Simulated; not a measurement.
## Single-point calculation, with input and output: Pb2ClO2

- system: Pb2ClO2 (I4/mmm, 5 atoms in the cell)
- method: DFT r2SCAN, scalar-relativistic, plane waves, PAW, no spin polarisation

The structure derives from an entry of the Crystallography Open Database. Figures and captions count atoms from 1; the log counts them from 0 in places.

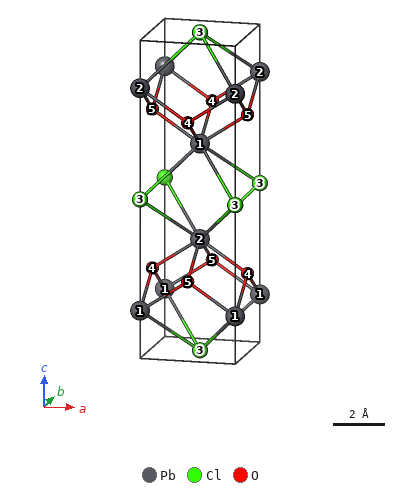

Figure 1. The structure as given in the input (ball-and-stick view of the cell 2 times as large as that of the calculation, set on its symmetry axes, seen slightly off an axis; atoms are numbered from 1 in the order of the input). An atom can appear more than once, as a periodic image. Near neighbours in the periodic cell (some may lie outside the picture): Pb has 4 Cl at 3.38 Å and 4 O at 2.35 Å; Cl has 8 Pb at 3.38 Å; O has 4 Pb at 2.35 Å.

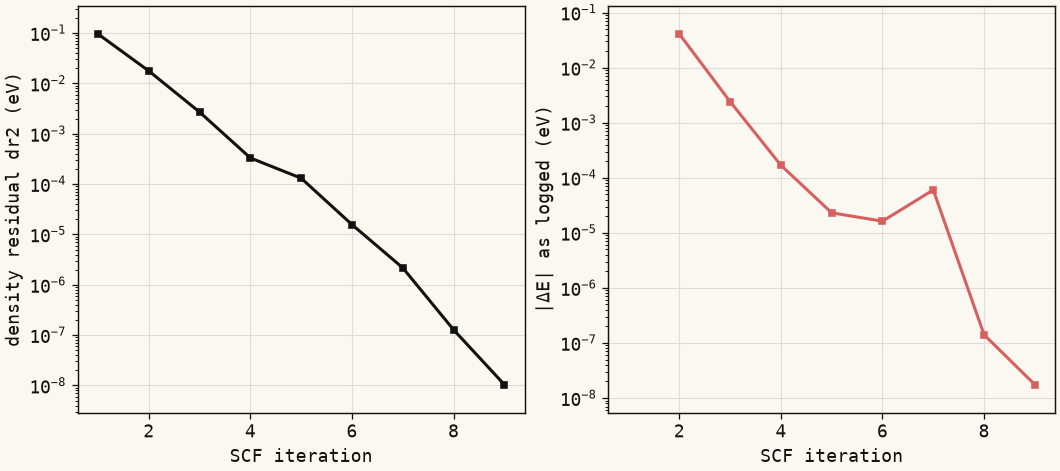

Figure 2. Convergence of the self-consistent field: density residual dr2 and size of the energy change against the SCF iteration. The residual falls at every step.

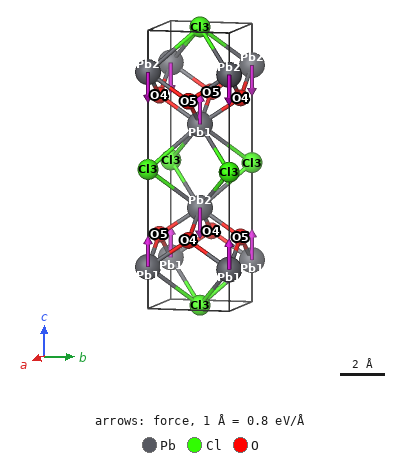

Figure 3. Forces on the atoms as pink arrows (ball-and-stick view of the cell 2 times as large as that of the calculation, set on its symmetry axes, seen slightly off an axis; atoms are numbered from 1 in the order of the input). The largest act on Pb1, Pb2 (1.18 eV/Å). The geometry is not a stationary point of this energy.

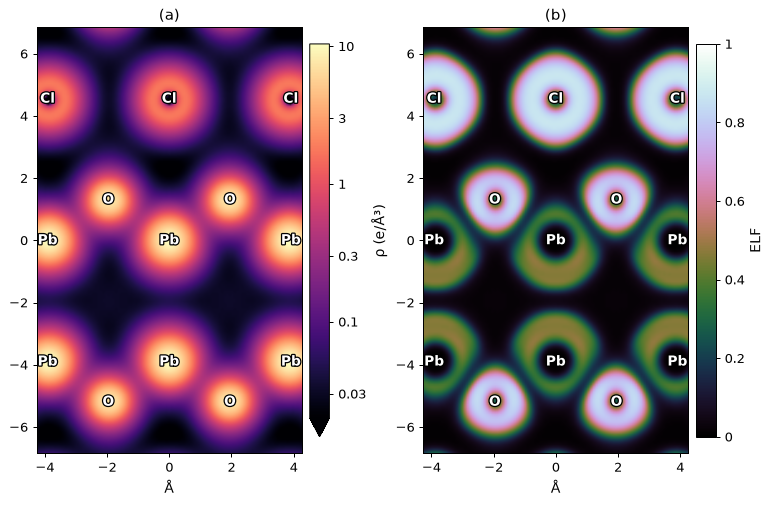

Figure 4. (a) valence electron density; (b) ELF on the (010) plane of the conventional cell. Atoms in the plane: Pb, Cl and O. Pb–O (2.35 Å): ρ is about 0.43 e/Å³ halfway; the ELF peaks at about 0.85 in the valence shell of O, 0.6 Å from its nucleus, and drops to about 0.15 between the two atoms (a polar contact without a shared pair, in a metal). Away from the nuclei the density in this plane falls to 0.02 e/Å³ at its lowest. The fields are those of the smooth PAW valence density.

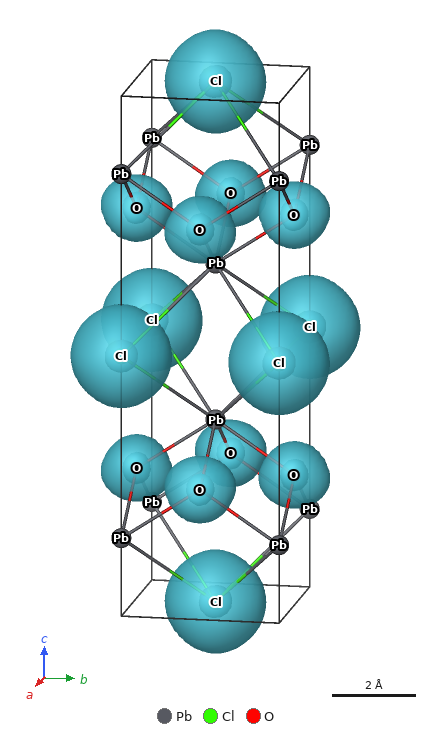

Figure 5. Isosurface of the ELF at 0.7 (cyan), seen slightly off an axis. Only the valence region is drawn (cores and ρ < 0.01 e/Å³ removed). Sticks mark near contacts. The outline is the cell set on symmetry axes. Profiles from the grid: Pb–O (2.35 Å): the ELF peaks at about 0.85 in the valence shell of O, 0.6 Å from its nucleus, and drops to about 0.15 between the two atoms (a polar contact without a shared pair, in a metal).

These pictures come from the run below.

Input file:
```yaml
crystal:
  lattice:
    - [-1.955, 1.955, 6.5]
    - [1.955, -1.955, 6.5]
    - [1.955, 1.955, -6.5]
  atoms:
    - { symbol: Pb, position: [0.15, 0.15, 0.0] }
    - { symbol: Pb, position: [0.85, 0.85, 0.0] }
    - { symbol: Cl, position: [0.5, 0.5, 0.0] }
    - { symbol: O, position: [0.75, 0.25, 0.5] }
    - { symbol: O, position: [0.25, 0.75, 0.5] }
basis:
  ecutwfc: 500
kpoints:
  mp_grid: { grid: [18, 18, 18] }
hamiltonian:
  xc: r2scan
scf:
  occupations: { method: gaussian, width: 0.15 }
output:
  forces: true
  stress: true
  eigenvalues: true
  write_density: true
  write_potential: true
  elf: true
  volumetric_format: npy
```

Run as:
```bash
dft run input.yaml --threads 1 --pin off --max-ram 2560MiB --backend cpu --events-out ev --progress --plain --runs-dir out
```

The program's output:
```
basis.fft_grid_basis auto: the FFT boxes are laid along the combinations [[1, -1, 0], [0, 1, 0], [1, 0, 1]] of the cell's own vectors, 5.530, 7.064 and 3.910 Å long. The dense box has 45×54×30 points. Along the cell's own vectors, as sized, it would have 54×54×54, 2.16 times as many. Of the 16 symmetry operations that the crystal satisfies within crystal.symmetry.tolerance (time reversal apart; of a slab, those that keep its plane) the dense box along the cell's own vectors carries 16, and the one as laid loses 14 of those. basis.fft_grid_basis: typed keeps the cell's own vectors: state it where this run's energies or levels are differenced outside the engine with another run's, or held beside a run that keeps those vectors. Those combinations have planes normal to reciprocal vector 3, as the cell's own vectors have. Each planar average written beside output.write_density, output.write_potential has a row for each plane of the box: 30. The volumetric files lie along those combinations, not along the cell's own vectors: a cube or XSF file states them, and fields.json those of NumPy files.
Engine: dft, aarch64-unknown-linux-gnu
Pseudopotentials: kind: paw
Pseudopotential: Pb, paw, valence charge 14, recommended cutoff 500 eV (meta_gga), Pb.paw
Pseudopotential: Cl, paw, valence charge 7, recommended cutoff 500 eV (meta_gga), Cl.paw
Pseudopotential: O, paw, valence charge 6, recommended cutoff 500 eV (meta_gga), O.paw
Functional definition: r2SCAN
  parameter k0 = 0.174
  parameter k1 = 0.065
  parameter a1 = 4.9479
  exchange = r2scan_x(k0 = k0, k1 = k1, a1 = a1)
  correlation = r2scan_c
Crystal: 5 atoms, lattice volume = 99.373 Å³
Basis set: ecut = 500 eV, 2495 PW (Γ), FFT grids on a1−a2, a2, a1+a3, exchange–correlation on 180×216×120 points (64 copies of the dense FFT grid, shifted against one another)
Bands: 29, of which v1, the nominal top of the filled ones, is band 24 counted from 1 (23 counted from 0)
Symmetry: 16 space group operations
Space group: I4/mmm (ITA 139), of the structure as read, at distance tolerance 4.6e-5 Å
k-points: 480 of 5832
Non-local potential: Pb, projectors of the file, l = 0: 2, l = 1: 2, l = 2: 2, l = 3: 2
Non-local potential: Cl, projectors of the file, l = 0: 2, l = 1: 2, l = 2: 2
Non-local potential: O, projectors of the file, l = 0: 2, l = 1: 2, l = 2: 1
PAW form: soft (Blöchl's): semilocal exchange-correlation on the pseudo side does not see the compensation charge
PAW frozen core: Pb, regenerated for the run's functional (the file was generated under x = pbe(κ = 0.804, μ = 0.2195149727645171), c = pbe(β = 0.06672455060314922))
PAW frozen core: Cl, regenerated for the run's functional (the file was generated under x = pbe(κ = 0.804, μ = 0.2195149727645171), c = pbe(β = 0.06672455060314922))
PAW frozen core: O, regenerated for the run's functional (the file was generated under x = pbe(κ = 0.804, μ = 0.2195149727645171), c = pbe(β = 0.06672455060314922))
PAW one-centre angular grid: Pb, 590 points (default); XC on 160 Gauss nodes
PAW one-centre angular grid: Cl, 302 points (default); XC on 160 Gauss nodes
PAW one-centre angular grid: O, 302 points (default); XC on 160 Gauss nodes
Initial density: superposition of atomic densities (neutral atoms: chi_scale 0, normalization atom), corrected by the library's trained network
Initial wavefunctions: pseudopotential atomic-orbital guess
Functional: x = r2scan, c = r2scan; τ floored in thin density (d = 2e-4 eV/Å³)
SCF iter   1: F=—  HF=-26062.918954 eV  |F-HF|=—  |Δ(HF+E_count)|=         —  Δρ=9.08e-3  dr2=9.62e-2  dr2_τ=9.06e-2  ethr=1.77e-3  ⟨swp⟩=6.7  Hψ=61445  notcnv=0
preconditioner: auto → Kerker (q_TF=auto, 2.408 Å⁻¹)  [metal: Δε(μ)=0.005 eV  Ē_g=15.794 eV  σ=0.150 eV  W_gap=0.02  n_scr=24 (ndim 8)  ℏωp=25.5 eV  f_vac=0.008  D(μ)=2.23/eV (n_scr^D=12)]
SCF iter   2: F=—  HF=-26062.959925 eV  |F-HF|=—  |Δ(HF+E_count)|=   4.10e-2  Δρ=4.89e-3  dr2=1.77e-2  dr2_τ=1.60e-3  ethr=2.05e-4  ⟨swp⟩=2.4  Hψ=27502  notcnv=0  defer=465
SCF iter   3: F=—  HF=-26062.957509 eV  |F-HF|=—  |Δ(HF+E_count)|=   2.42e-3  Δρ=1.40e-3  dr2=2.70e-3  dr2_τ=1.56e-4  ethr=3.76e-5  ⟨swp⟩=1.3  Hψ=16468  notcnv=0  defer=465
SCF iter   4: F=—  HF=-26062.957339 eV  |F-HF|=—  |Δ(HF+E_count)|=   1.69e-4  Δρ=4.43e-4  dr2=3.31e-4  dr2_τ=1.53e-5  ethr=5.74e-6  ⟨swp⟩=2.6  Hψ=18215  notcnv=0  defer=465
SCF iter   5: F=—  HF=-26062.957362 eV  |F-HF|=—  |Δ(HF+E_count)|=   2.31e-5  Δρ=1.93e-4  dr2=1.31e-4  dr2_τ=3.30e-6  ethr=7.05e-7  ⟨swp⟩=2.1  Hψ=19508  notcnv=0  defer=465
SCF iter   6: F=—  HF=-26062.957346 eV  |F-HF|=—  |Δ(HF+E_count)|=   1.63e-5  Δρ=9.84e-5  dr2=1.57e-5  dr2_τ=5.25e-7  ethr=2.79e-7  ⟨swp⟩=2.1  Hψ=18035  notcnv=0  defer=465
SCF iter   7: F=—  HF=-26062.957406 eV  |F-HF|=—  |Δ(HF+E_count)|=   6.02e-5  Δρ=3.38e-5  dr2=2.17e-6  dr2_τ=1.11e-7  ethr=3.34e-8  ⟨swp⟩=2.2  Hψ=24373  notcnv=0  defer=465
SCF iter   8: F=—  HF=-26062.957406 eV  |F-HF|=—  |Δ(HF+E_count)|=   1.41e-7  Δρ=1.18e-5  dr2=1.28e-7  dr2_τ=5.18e-9  ethr=4.61e-9  ⟨swp⟩=2.7  Hψ=22907  notcnv=0  defer=465
SCF iter   9: F=-26062.957406 eV  HF=-26062.957406 eV  |F-HF|=9.71e-10  |Δ(HF+E_count)|=   1.75e-8  Δρ=3.43e-6  dr2=1.04e-8  dr2_τ=7.32e-10  ethr=2.13e-10  ⟨swp⟩=14.4  Hψ=107413  notcnv=0
SCF 1 converged in 9 iterations: F = -26062.957406 eV  dr2 = 1.04e-8
  greatest PAW one-centre occupation: 0.982 electrons in one spin orbital (limit 2), on the Pb atom at site 1 (counted from 0), in its partial waves of l = 2
SCF converged after 9 iterations
Free energy (F): -26062.957406 eV
Harris-Foulkes:  -26062.957406 eV  (|F-HF|=9.71e-10)
Internal energy: -26062.932570 eV  (E = F + TS)
E sigma→0 (E₀):  -26062.944988 eV
Entropy (-TS):   -0.024836 eV (-4.967 meV/atom)
Fermi energy:    6.772961 eV
--- Per-component energies (eV) ---
  E_band       = -160.108949
  E_kinetic    = 1084.681448
  E_local      = -3464.898953  (includes V_loc(G=0)·N_el)
  E_nonlocal   = 828.019659
  E_hartree    = 1370.211852
  E_xc         = -664.500241
  E_vxc        = -631.667955  (∫ρ·V_xc dr)
  E_paw        = -21855.544671  (= ΣΔE_a)
  E_vpaw       = -757.947585  (= ΣTr[D̂ρ^β])
  E_aug_tail   = 0.002062  (compensation charges beyond the density's cutoff)
  E_vtau       = 41.283250  (kinetic-family band-sum trace: ∫τ·v_τ [+ j·A + Jᵃ·Aᵃ] dr)
  E_ewald      = -3362.634443
  E_core_change = 1.730716  (= ΣΔE_core)
  E_smearing   = -0.024836  (= −TS)
  E_closure    = 0.000000  (closes the sum)
  Σ components = -26062.957406   (vs F -26062.957406, Δ=0.00e0)
--- Forces (eV/Å), atoms counted from 1 ---
  atom   1  Pb     0.00000000     0.00000000     1.17943812
  atom   2  Pb    -0.00000000    -0.00000000    -1.17943812
  atom   3  Cl     0.00000000    -0.00000000     0.00000000
  atom   4  O      0.00000000     0.00000000     0.00000000
  atom   5  O     -0.00000000    -0.00000000    -0.00000000
  max |Σ_I F_I| component: 5.20e-18 eV/Å
--- Stress (GPa, compression-positive) ---
       -0.853075      -0.000000       0.000000
       -0.000000      -0.853075       0.000000
        0.000000       0.000000      -4.985327
  P = ⅓ Tr σ = -2.2305 GPa (-22.305 kbar)
--- Band table (eV; the first three rows and the last of 480) ---
  k-point 0: bands = ["-11.9720", "-11.2267", "-9.2212", "-9.1755", "-9.1755", "-9.1299", "-9.0988", "-9.0697", "-9.0590", "-9.0590", "-9.0299", "-8.0030", "-7.8492", "-0.7850", "1.7650", "3.3127", "3.3127", "4.6990", "4.8838", "4.8838", "5.4317", "5.9020", "5.9020", "7.3742", "10.2727", "13.0520", "13.6964", "13.6964", "14.7522"]
  k-point 1: bands = ["-11.9581", "-11.2363", "-9.2163", "-9.1756", "-9.1749", "-9.1250", "-9.0998", "-9.0769", "-9.0591", "-9.0425", "-9.0310", "-8.0100", "-7.8333", "-0.7601", "1.6659", "3.2181", "3.3856", "4.7470", "4.8074", "4.9521", "5.3996", "5.7722", "5.9308", "7.3621", "10.4600", "13.1069", "13.3657", "13.6627", "14.5290"]
  k-point 2: bands = ["-11.9184", "-11.2641", "-9.2023", "-9.1748", "-9.1724", "-9.1121", "-9.0999", "-9.0866", "-9.0594", "-9.0342", "-9.0053", "-8.0308", "-7.7892", "-0.6914", "1.4128", "2.9999", "3.5996", "4.5989", "4.8465", "4.9117", "5.3196", "5.6622", "5.9969", "7.3099", "10.9228", "12.6773", "13.2997", "13.6264", "13.9927"]
  k-point 479: bands = ["-11.9661", "-11.2273", "-9.2191", "-9.1893", "-9.1893", "-9.1728", "-9.0684", "-9.0513", "-9.0444", "-9.0444", "-9.0312", "-8.0045", "-7.8805", "-0.6085", "1.4282", "3.2145", "3.2145", "5.0642", "5.0642", "5.4348", "5.5612", "5.8821", "5.8821", "6.3943", "11.0178", "12.7523", "13.0547", "13.0547", "14.8479"]
```

Results in brief:

```json
{"quantity": "outcome", "value": "converged"}
{"quantity": "space group (tolerance 0.01 Å)", "value": "I4/mmm (139)"}
{"quantity": "electrons treated", "value": "47"}
{"quantity": "free energy", "value": "−26062.9574 eV"}
{"quantity": "Fermi energy", "value": "6.773 eV"}
{"quantity": "gap on the k-point mesh", "value": "none (metallic)"}
{"quantity": "pressure", "value": "−2.23 GPa"}
{"quantity": "largest force (length of the vector)", "value": "1.179 eV/Å"}
{"quantity": "hardware", "value": "1 thread of Arm Neoverse V1, 24 GiB of memory available, shared host"}
{"quantity": "wall time", "value": "4.4 min"}
{"quantity": "peak memory", "value": "1.5 GiB"}
```

Spin–orbit coupling is left out, which matters for Pb. The cell holds an odd number of electrons but the run has no spin polarisation, so a band is left half filled.
